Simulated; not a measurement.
# C3H7Sb: a spread of methods and bases

How do the results and run time of C3H7Sb respond when the settings are drawn wide?

Program: an electronic-structure code, Gaussian basis. Level of theory: the settings change from run to run. These are calculated values, not measurements.

**1. The molecule**

The structure was relaxed beforehand with PBE0-D4 in a triple-zeta def2 set. Sb takes a core potential in def2 sets; no spin-orbit term is included.

SMILES `C[CH]1[CH2][SbH]1`, 11 atoms, charge 0, spin multiplicity 1.

Atoms are counted from 1 here; the program's logs count them from 0.

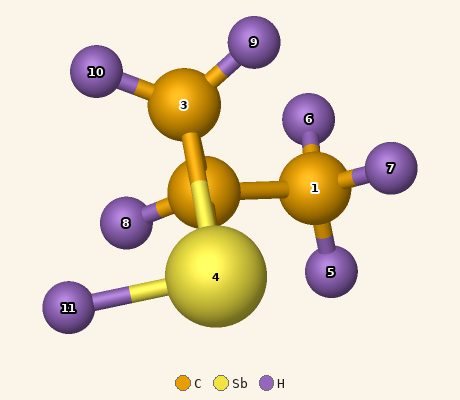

The structure; carbon amber, antimony yellow, hydrogen purple; atoms are numbered from 1 in the order of the file.

**2. HF/def2-TZVPD**

Options: charge +1, multiplicity 2, restricted open-shell orbitals, atoms shaken by 0.03 Å, finite nuclei, relativity set to none, the search for lower states set to full.

Input file in.yaml:

```yaml
crystal:
  periodic: [false, false, false]
  atoms:
    - {symbol: C, position_ang: [-0.686515, 1.215155, -0.545608]}
    - {symbol: C, position_ang: [-0.411582, -0.151696, 0.096779]}
    - {symbol: C, position_ang: [0.893455, -0.307760, 0.786231]}
    - {symbol: Sb, position_ang: [0.917453, -1.464145, -1.096059]}
    - {symbol: H, position_ang: [-1.488949, 1.137721, -1.246224]}
    - {symbol: H, position_ang: [-1.016472, 1.925814, 0.309445]}
    - {symbol: H, position_ang: [0.178417, 1.641119, -0.951853]}
    - {symbol: H, position_ang: [-1.286019, -0.730124, 0.525206]}
    - {symbol: H, position_ang: [1.614641, 0.505868, 0.802486]}
    - {symbol: H, position_ang: [0.910436, -0.951187, 1.713161]}
    - {symbol: H, position_ang: [0.269068, -2.830206, -0.353996]}
basis:
  gaussian: {orbitals: def2-TZVPD, nuclear_model: gaussian}
total_charge: 1
magnetization: {spin_polarized: false, initial_magnetization: 1}
hamiltonian: {xc: {name: HF}, pseudopotentials: {relativity: none}}
scf: {lower_state_search: full}
output: {forces: true}
```

Command:

```
> dft run in.yaml --threads 4 --pin off --events-out ev --progress --plain --max-ram 10444MiB
```

Log:

```text
Functional definition: HF
  name "HF"
  cite "Fock, Z. Phys. 61, 126 (1930) doi:10.1007/BF01340294"
  parent pbe
  exchange = exact_x
  correlation = 0
1650 factors; their error is unknown
mean field evaluation 1: about -9697.0204 eV, gradient 5.0e1 eV
mean field evaluation 2: about -9700.9124 eV, gradient 3.9e1 eV
mean field evaluation 4: about -9704.6166 eV, gradient 2.3e0 eV
mean field evaluation 8: about -9704.6481 eV, gradient 2.0e-1 eV
mean field evaluation 16: about -9705.3235 eV, gradient 1.1e-1 eV
mean field evaluation 32: about -9705.3115 eV, gradient 6.0e-1 eV
mean field evaluation 64: about -9703.7274 eV, gradient 4.1e0 eV
mean field evaluation 96: about -9702.8111 eV, gradient 7.5e0 eV
mean field evaluation 128: about -9516.6660 eV, gradient 1.5e2 eV
mean field evaluation 160: about -9704.6456 eV, gradient 8.7e-1 eV
mean field evaluation 192: about -9705.3235 eV, gradient 2.9e-2 eV
mean field evaluation 224: about -9704.6436 eV, gradient 9.8e-1 eV
mean field -9705.32350764 eV, -356.6640604011 hartree, gradient 1.3e-5 eV, S^2 0.750000; 5 other end points of the search recorded, 0 dependent functions left out
the calculation of the forces begins
reference -9705.32350764 eV, -356.6640604011 hartree; 24, 23 occupied and 206, 207 virtual orbitals, 1650 factors
Total energy: -9705.32350764 eV, -356.6640604011 hartree
Atom 0 at    -0.686515     1.215155    -0.545608 Å, force    -1.599514    -0.255100     2.437330 eV/Å
Atom 1 at    -0.411582    -0.151696     0.096779 Å, force     0.722031     1.948471     3.666588 eV/Å
Atom 2 at     0.893455    -0.307760     0.786231 Å, force    -2.917513     0.005410     1.636700 eV/Å
Atom 3 at     0.917453    -1.464145    -1.096059 Å, force     1.083366    -1.658643    -1.778723 eV/Å
Atom 4 at    -1.488949     1.137721    -1.246224 Å, force    -0.206341     0.233477    -0.443770 eV/Å
Atom 5 at    -1.016472     1.925814     0.309445 Å, force     0.459423    -1.435271    -1.456893 eV/Å
Atom 6 at     0.178417     1.641119    -0.951853 Å, force     1.079937     0.473187    -0.786683 eV/Å
Atom 7 at    -1.286019    -0.730124     0.525206 Å, force     1.485758     0.588854    -1.053193 eV/Å
Atom 8 at     1.614641     0.505868     0.802486 Å, force    -0.275204    -0.334815    -0.528805 eV/Å
Atom 9 at     0.910436    -0.951187     1.713161 Å, force     0.134003     0.564376    -1.691462 eV/Å
Atom 10 at     0.269068    -2.830206    -0.353996 Å, force     0.034055    -0.129947    -0.001088 eV/Å
Dipole moment:    -0.211204     0.311779     0.443029 e Å
```

Wall time 11 s (4 threads, shared host); peak memory 0.78 GiB.

Largest force 4.214 eV/Å.

**3. B2PLYP/ANO-RCC-VTZP**

Set apart from the defaults: charge +1, multiplicity 2, a grid of angular degree 11, the search for lower states set to light.

Input file in.yaml:

```yaml
crystal:
  periodic: [false, false, false]
  atoms:
    - {symbol: C, position_ang: [-0.686310, 1.210841, -0.498281]}
    - {symbol: C, position_ang: [-0.373399, -0.129502, 0.101928]}
    - {symbol: C, position_ang: [0.896972, -0.334829, 0.792602]}
    - {symbol: Sb, position_ang: [0.915348, -1.482366, -1.089401]}
    - {symbol: H, position_ang: [-1.489655, 1.146852, -1.233595]}
    - {symbol: H, position_ang: [-0.995486, 1.916016, 0.282989]}
    - {symbol: H, position_ang: [0.187886, 1.640981, -0.995029]}
    - {symbol: H, position_ang: [-1.224105, -0.674098, 0.498762]}
    - {symbol: H, position_ang: [1.614054, 0.479379, 0.787179]}
    - {symbol: H, position_ang: [0.930451, -0.961805, 1.674551]}
    - {symbol: H, position_ang: [0.289642, -2.868372, -0.301004]}
basis:
  gaussian: {orbitals: ANO-RCC-VTZP, final_grid: {core_spheres: 5, valence_spheres: 4, degree: 11}}
total_charge: 1
magnetization: {spin_polarized: true, initial_magnetization: 1}
hamiltonian: {xc: {name: B2PLYP}}
scf: {lower_state_search: light}
output: {forces: true}
```

Launched as before.

Log:

```text
Functional definition: B2PLYP
  name "B2PLYP"
  cite "Grimme, J. Chem. Phys. 124, 034108 (2006) doi:10.1063/1.2148954"
  cite "Becke, Phys. Rev. A 38, 3098 (1988) doi:10.1103/PhysRevA.38.3098"
  cite "Lee, Yang & Parr, Phys. Rev. B 37, 785 (1988) doi:10.1103/PhysRevB.37.785"
  parameter a = 0.53
  parameter c = 0.27
  exchange = (1 - a)*b88_x + a*exact_x
  correlation = (1 - c)*lyp_c + c*(mp2_os + mp2_ss)
1607 factors; integrals over basis functions are off by at most 1.1e-3 eV
mean field evaluation 1: about -179516.7343 eV, gradient 6.6e1 eV
mean field evaluation 2: about -179516.8107 eV, gradient 6.6e1 eV
mean field evaluation 4: about -179538.8848 eV, gradient 1.6e1 eV
mean field evaluation 8: about -179540.8673 eV, gradient 2.6e0 eV
mean field evaluation 16: about -179541.8141 eV, gradient 5.8e-2 eV
mean field evaluation 32: about -179521.4584 eV, gradient 3.6e1 eV
mean field evaluation 64: about -179532.9352 eV, gradient 9.1e0 eV
mean field -179541.81645067 eV, -6598.0400567480 hartree, gradient 3.0e-6 eV, S^2 0.755396; 4 other end points of the search recorded, 0 dependent functions left out
21 core orbitals not correlated: weight in the atoms' cores, before any rotation towards them, 1.000 or more for the frozen orbitals, at most 0.000 for the correlated occupied ones
reference -179541.81657491 eV, -6598.0400613138 hartree; 17, 16 occupied and 218, 219 virtual orbitals, 1607 factors
second order -34.20943284 eV of doubles, -0.00000000 eV of singles
the calculation of the forces begins
Total energy: -179551.05312178 eV, -6598.3794981504 hartree
Relativity: scalar
Atom 0 at    -0.686310     1.210841    -0.498281 Å, force     0.234375    -0.092320    -1.007641 eV/Å
Atom 1 at    -0.373399    -0.129502     0.101928 Å, force     0.351324     1.763123     2.866583 eV/Å
Atom 2 at     0.896972    -0.334829     0.792602 Å, force    -1.734035     1.114747     0.617836 eV/Å
Atom 3 at     0.915348    -1.482366    -1.089401 Å, force     0.907181    -1.677776    -1.748306 eV/Å
Atom 4 at    -1.489655     1.146852    -1.233595 Å, force     0.007148     0.037216     0.130796 eV/Å
Atom 5 at    -0.995486     1.916016     0.282989 Å, force     0.047148    -0.289800     0.090203 eV/Å
Atom 6 at     0.187886     1.640981    -0.995029 Å, force    -0.098242    -0.000337     0.128331 eV/Å
Atom 7 at    -1.224105    -0.674098     0.498762 Å, force     0.136092    -0.486305    -0.350025 eV/Å
Atom 8 at     1.614054     0.479379     0.787179 Å, force     0.059899    -0.137113    -0.404764 eV/Å
Atom 9 at     0.930451    -0.961805     1.674551 Å, force     0.033923    -0.392626    -0.284449 eV/Å
Atom 10 at     0.289642    -2.868372    -0.301004 Å, force     0.055187     0.161189    -0.038564 eV/Å
Dipole moment:    -0.177559     0.298190     0.372846 e Å
```

Run time: 46 s. Hardware: 4 threads, shared host; peak memory 1.7 GiB.

Largest force 3.384 eV/Å, ⟨S²⟩ 0.755.

**4. PBE0/def2-SVPD**

This run has a point charge of 2.00 e beside it, high accuracy.

Edit in.yaml of step 3 so:

```diff
@@ -15,7 +15,5 @@
 basis:
-  gaussian: {orbitals: ANO-RCC-VTZP, final_grid: {core_spheres: 5, valence_spheres: 4, degree: 11}}
-total_charge: 1
-magnetization: {spin_polarized: true, initial_magnetization: 1}
-hamiltonian: {xc: {name: B2PLYP}}
-scf: {lower_state_search: light}
+  gaussian: {orbitals: def2-SVPD, point_charges: [{charge: 2.00, position_ang: [4.184, -0.208, 0.685]}]}
+hamiltonian: {xc: {name: PBE0}}
+accuracy: high
 output: {forces: true}
```

Same command.

Log:

```text
Functional definition: PBE0
  name "PBE0"
  cite "Adamo & Barone, J. Chem. Phys. 110, 6158 (1999) doi:10.1063/1.478522"
  cite "Perdew, Burke & Ernzerhof, Phys. Rev. Lett. 77, 3865 (1996) doi:10.1103/PhysRevLett.77.3865"
  parent pbe
  parameter a = 0.25
  parameter kappa = 0.804
  parameter beta = 0.06672455060314922
  exchange = (1 - a)*pbe_x(kappa = kappa, mu = beta*pi^2/3) + a*exact_x
  correlation = pbe_c(beta = beta)
3180 factors; integrals over basis functions are off by at most 2.9e-9 eV
mean field evaluation 1: about -9748.9199 eV, gradient 5.9e1 eV
mean field evaluation 2: about -9723.0848 eV, gradient 1.0e2 eV
mean field evaluation 4: about -9758.1559 eV, gradient 1.4e1 eV
mean field evaluation 8: about -9758.9252 eV, gradient 1.4e0 eV
mean field evaluation 16: about -9758.9319 eV, gradient 1.1e-3 eV
mean field -9758.93187154 eV, -358.6341314375 hartree, gradient 4.3e-8 eV, S^2 0.000000; 0 other end points of the search recorded, 0 dependent functions left out
the calculation of the forces begins
reference -9758.93187483 eV, -358.6341315585 hartree; 24, 24 occupied and 124, 124 virtual orbitals, 3180 factors
Total energy: -9758.93187483 eV, -358.6341315585 hartree
Atom 0 at    -0.686310     1.210841    -0.498281 Å, force     0.309862    -0.642322    -0.408119 eV/Å
Atom 1 at    -0.373399    -0.129502     0.101928 Å, force     1.660402     2.140381     1.775698 eV/Å
Atom 2 at     0.896972    -0.334829     0.792602 Å, force    -0.178469     2.397716     0.773756 eV/Å
Atom 3 at     0.915348    -1.482366    -1.089401 Å, force     1.779010    -1.197005    -1.304134 eV/Å
Atom 4 at    -1.489655     1.146852    -1.233595 Å, force    -0.210611    -0.081012    -0.071011 eV/Å
Atom 5 at    -0.995486     1.916016     0.282989 Å, force    -0.047885    -0.007607     0.283774 eV/Å
Atom 6 at     0.187886     1.640981    -0.995029 Å, force     0.143666     0.192316    -0.110132 eV/Å
Atom 7 at    -1.224105    -0.674098     0.498762 Å, force    -0.148825    -0.964215    -0.110929 eV/Å
Atom 8 at     1.614054     0.479379     0.787179 Å, force     1.896154    -1.088009    -0.134752 eV/Å
Atom 9 at     0.930451    -0.961805     1.674551 Å, force     0.228582    -0.497887    -0.031148 eV/Å
Atom 10 at     0.289642    -2.868372    -0.301004 Å, force     0.291029     0.034873     0.052195 eV/Å
Dipole moment:    -2.562630    -0.224936    -0.685840 e Å
```

It took 6 s on 4 threads, shared host; peak memory 0.77 GiB.

Largest force 3.239 eV/Å, dipole 12.79 D.

**5. r2SCAN50/def2-mTZVP**

Set apart from the defaults: D4 dispersion, high accuracy.

Edit in.yaml of step 4 so:

```diff
@@ -15,4 +15,4 @@
 basis:
-  gaussian: {orbitals: def2-SVPD, point_charges: [{charge: 2.00, position_ang: [4.184, -0.208, 0.685]}]}
-hamiltonian: {xc: {name: PBE0}}
+  gaussian: {orbitals: def2-mTZVP}
+hamiltonian: {xc: {name: r2SCAN50}, dispersion: d4}
 accuracy: high
```

Same command.

Log:

```text
Functional definition: r2SCAN50
  name "r2SCAN50"
  cite "Bursch, Neugebauer, Ehlert & Grimme, J. Chem. Phys. 156, 134105 (2022) doi:10.1063/5.0086040"
  cite "Furness, Kaplan, Ning, Perdew & Sun, J. Phys. Chem. Lett. 11, 8208 (2020) doi:10.1021/acs.jpclett.0c02405"
  cite "Furness, Kaplan, Ning, Perdew & Sun, J. Phys. Chem. Lett. 11, 9248 (2020) doi:10.1021/acs.jpclett.0c03077"
  parent r2scan
  parameter a = 0.5
  parameter k0 = 0.174
  parameter k1 = 0.065
  parameter a1 = 4.9479
  exchange = (1 - a)*r2scan_x(k0 = k0, k1 = k1, a1 = a1) + a*exact_x
  correlation = r2scan_c
2553 factors; integrals over basis functions are off by at most 3.5e-9 eV
mean field evaluation 1: about -9752.4692 eV, gradient 5.7e1 eV
mean field evaluation 2: about -9746.1940 eV, gradient 7.2e1 eV
mean field evaluation 4: about -9760.9322 eV, gradient 3.5e0 eV
mean field evaluation 8: about -9761.0697 eV, gradient 1.4e-1 eV
mean field evaluation 16: about -9761.0698 eV, gradient 6.1e-5 eV
mean field -9761.06976471 eV, -358.7126975625 hartree, gradient 2.4e-8 eV, S^2 0.000000; 0 other end points of the search recorded, 0 dependent functions left out
the calculation of the forces begins
reference -9761.06976530 eV, -358.7126975842 hartree; 24, 24 occupied and 90, 90 virtual orbitals, 2553 factors
Total energy: -9761.14624956 eV, -358.7155083289 hartree
Atom 0 at    -0.686310     1.210841    -0.498281 Å, force     0.002409     0.089045    -0.028474 eV/Å
Atom 1 at    -0.373399    -0.129502     0.101928 Å, force     0.089158    -0.079431     0.132481 eV/Å
Atom 2 at     0.896972    -0.334829     0.792602 Å, force    -0.117157     0.051395    -0.060806 eV/Å
Atom 3 at     0.915348    -1.482366    -1.089401 Å, force    -0.118299     0.052799     0.245384 eV/Å
Atom 4 at    -1.489655     1.146852    -1.233595 Å, force     0.240861     0.002087     0.221708 eV/Å
Atom 5 at    -0.995486     1.916016     0.282989 Å, force     0.092004    -0.216006    -0.219107 eV/Å
Atom 6 at     0.187886     1.640981    -0.995029 Å, force    -0.248178    -0.129219     0.144880 eV/Å
Atom 7 at    -1.224105    -0.674098     0.498762 Å, force     0.265307     0.171101    -0.107244 eV/Å
Atom 8 at     1.614054     0.479379     0.787179 Å, force    -0.224750    -0.240670    -0.001331 eV/Å
Atom 9 at     0.930451    -0.961805     1.674551 Å, force    -0.026165     0.190341    -0.267826 eV/Å
Atom 10 at     0.289642    -2.868372    -0.301004 Å, force     0.044811     0.108558    -0.059666 eV/Å
Dipole moment:    -0.103282     0.204077     0.141825 e Å
```

Run time: 4.9 s. Hardware: 4 threads, shared host; peak memory 0.59 GiB.

Largest force 0.333 eV/Å, dipole 1.29 D.

**6. BLYP/def2-SVPD**

Set apart from the defaults: charge -1, multiplicity 2, D4 dispersion.

Edit in.yaml of step 5 so:

```diff
@@ -15,5 +15,5 @@
 basis:
-  gaussian: {orbitals: def2-mTZVP}
-hamiltonian: {xc: {name: r2SCAN50}, dispersion: d4}
-accuracy: high
-output: {forces: true}
+  gaussian: {orbitals: def2-SVPD}
+total_charge: -1
+magnetization: {spin_polarized: true, initial_magnetization: 1}
+hamiltonian: {xc: {name: BLYP}, dispersion: d4}
```

Launched as before.

Log:

```text
Functional definition: BLYP
  name "BLYP"
  cite "Becke, Phys. Rev. A 38, 3098 (1988) doi:10.1103/PhysRevA.38.3098"
  cite "Lee, Yang & Parr, Phys. Rev. B 37, 785 (1988) doi:10.1103/PhysRevB.37.785"
  parameter beta = 0.0042
  parameter a = 0.04918
  parameter b = 0.132
  parameter c = 0.2533
  parameter d = 0.349
  exchange = b88_x(beta = beta)
  correlation = lyp_c(a = a, b = b, c = c, d = d)
1319 factors; their error is unknown
mean field evaluation 1: about -9747.5317 eV, gradient 3.7e1 eV
mean field evaluation 2: about -9712.1076 eV, gradient 8.2e1 eV
mean field evaluation 4: about -9753.9589 eV, gradient 1.2e1 eV
mean field evaluation 8: about -9755.0540 eV, gradient 4.2e-1 eV
mean field evaluation 16: about -9754.9976 eV, gradient 2.1e-2 eV
mean field evaluation 32: about -9754.9976 eV, gradient 2.4e-5 eV
mean field evaluation 64: about -9754.8421 eV, gradient 4.8e0 eV
mean field -9754.99760507 eV, -358.4895498115 hartree, gradient 6.4e-6 eV, S^2 0.751390; 8 other end points of the search recorded, 0 dependent functions left out
reference -9754.99798643 eV, -358.4895638263 hartree; 25, 24 occupied and 123, 124 virtual orbitals, 1319 factors
Total energy: -9755.64660752 eV, -358.5134002115 hartree
```

It took 6.5 s on 4 threads, shared host; peak memory 0.47 GiB.

⟨S²⟩ 0.751.

**7. LC-wPBE/def2-TZVPP**

Edit in.yaml of step 6 so:

```diff
@@ -15,5 +15,4 @@
 basis:
-  gaussian: {orbitals: def2-SVPD}
-total_charge: -1
-magnetization: {spin_polarized: true, initial_magnetization: 1}
-hamiltonian: {xc: {name: BLYP}, dispersion: d4}
+  gaussian: {orbitals: def2-TZVPP}
+hamiltonian: {xc: {name: LC-wPBE}}
+output: {forces: true}
```

The command is unchanged.

Log:

```text
Functional definition: LC-wPBE
  name "LC-wPBE"
  cite "Vydrov & Scuseria, J. Chem. Phys. 125, 234109 (2006) doi:10.1063/1.2409292"
  cite "Heyd & Scuseria, J. Chem. Phys. 120, 7274 (2004) doi:10.1063/1.1668634"
  cite "Ernzerhof & Perdew, J. Chem. Phys. 109, 3313 (1998) doi:10.1063/1.476928"
  cite "Perdew, Burke & Ernzerhof, Phys. Rev. Lett. 77, 3865 (1996) doi:10.1103/PhysRevLett.77.3865"
  parent pbe
  parameter omega = 0.4/bohr
  exchange = pbe_x_sr(omega) + exact_x_lr(omega)
  correlation = pbe_c
1336 factors; their error is unknown
440 factors; integrals over basis functions are off by at most 2.2e-5 eV
mean field evaluation 1: about -9755.9364 eV, gradient 5.0e1 eV
mean field evaluation 2: about -9755.5265 eV, gradient 5.3e1 eV
mean field evaluation 4: about -9762.0475 eV, gradient 2.3e0 eV
mean field evaluation 8: about -9762.0665 eV, gradient 6.1e-2 eV
mean field evaluation 16: about -9762.0307 eV, gradient 9.1e-4 eV
mean field -9762.03069844 eV, -358.7480112255 hartree, gradient 3.4e-5 eV, S^2 0.000000; 0 other end points of the search recorded, 0 dependent functions left out
the calculation of the forces begins
reference -9762.03069844 eV, -358.7480112258 hartree; 24, 24 occupied and 217, 217 virtual orbitals, 1336 factors
Total energy: -9762.03069844 eV, -358.7480112258 hartree
Atom 0 at    -0.686310     1.210841    -0.498281 Å, force    -0.034063     0.155145     0.004689 eV/Å
Atom 1 at    -0.373399    -0.129502     0.101928 Å, force     0.200125    -0.336984    -0.216282 eV/Å
Atom 2 at     0.896972    -0.334829     0.792602 Å, force     0.074384    -0.195792    -0.323333 eV/Å
Atom 3 at     0.915348    -1.482366    -1.089401 Å, force    -0.322969     0.247848     0.657648 eV/Å
Atom 4 at    -1.489655     1.146852    -1.233595 Å, force     0.057464    -0.003630     0.052630 eV/Å
Atom 5 at    -0.995486     1.916016     0.282989 Å, force     0.027476    -0.072351    -0.077629 eV/Å
Atom 6 at     0.187886     1.640981    -0.995029 Å, force    -0.058583    -0.038673     0.035164 eV/Å
Atom 7 at    -1.224105    -0.674098     0.498762 Å, force     0.048175     0.055098     0.000120 eV/Å
Atom 8 at     1.614054     0.479379     0.787179 Å, force    -0.058759    -0.031207     0.020932 eV/Å
Atom 9 at     0.930451    -0.961805     1.674551 Å, force    -0.020991     0.047041    -0.038187 eV/Å
Atom 10 at     0.289642    -2.868372    -0.301004 Å, force     0.087742     0.173504    -0.115752 eV/Å
Dipole moment:    -0.090361     0.172989     0.115808 e Å
```

Run time: 2 s. Hardware: 4 threads, shared host; peak memory 0.46 GiB.

Largest force 0.773 eV/Å, dipole 1.09 D.

**8. PBEsol/def2-mTZVP**

Set apart from the defaults: multiplicity 3, D3(BJ) dispersion, high accuracy, the search for lower states set to light.

Edit in.yaml of step 7 so:

```diff
@@ -15,4 +15,6 @@
 basis:
-  gaussian: {orbitals: def2-TZVPP}
-hamiltonian: {xc: {name: LC-wPBE}}
-output: {forces: true}
+  gaussian: {orbitals: def2-mTZVP}
+magnetization: {spin_polarized: true, initial_magnetization: 2}
+hamiltonian: {xc: {name: PBEsol}, dispersion: d3bj}
+accuracy: high
+scf: {lower_state_search: light}
```

Launched as before.

Log:

```text
Functional definition: PBEsol
  name "PBEsol"
  cite "Perdew et al., Phys. Rev. Lett. 100, 136406 (2008) doi:10.1103/PhysRevLett.100.136406"
  cite "Perdew, Burke & Ernzerhof, Phys. Rev. Lett. 77, 3865 (1996) doi:10.1103/PhysRevLett.77.3865"
  parent pbesol
  exchange = pbesol_x
  correlation = pbesol_c
2553 factors; integrals over basis functions are off by at most 3.5e-9 eV
mean field evaluation 1: about -9706.4664 eV, gradient 6.9e1 eV
mean field evaluation 2: about -9480.9015 eV, gradient 1.7e2 eV
mean field evaluation 4: about -9727.9566 eV, gradient 3.0e1 eV
mean field evaluation 8: about -9733.4977 eV, gradient 3.5e-1 eV
mean field evaluation 16: about -9733.4882 eV, gradient 1.5e-3 eV
mean field evaluation 32: about -9731.7235 eV, gradient 5.4e0 eV
mean field -9733.48823183 eV, -357.6990949246 hartree, gradient 2.5e-8 eV, S^2 2.004724; 5 other end points of the search recorded, 0 dependent functions left out
reference -9733.48823620 eV, -357.6990950851 hartree; 25, 23 occupied and 89, 91 virtual orbitals, 2553 factors
Total energy: -9733.58880370 eV, -357.7027908726 hartree
```

Wall time 4.1 s (4 threads, shared host); peak memory 0.51 GiB.

⟨S²⟩ 2.005.

[end of part 1 of 2]
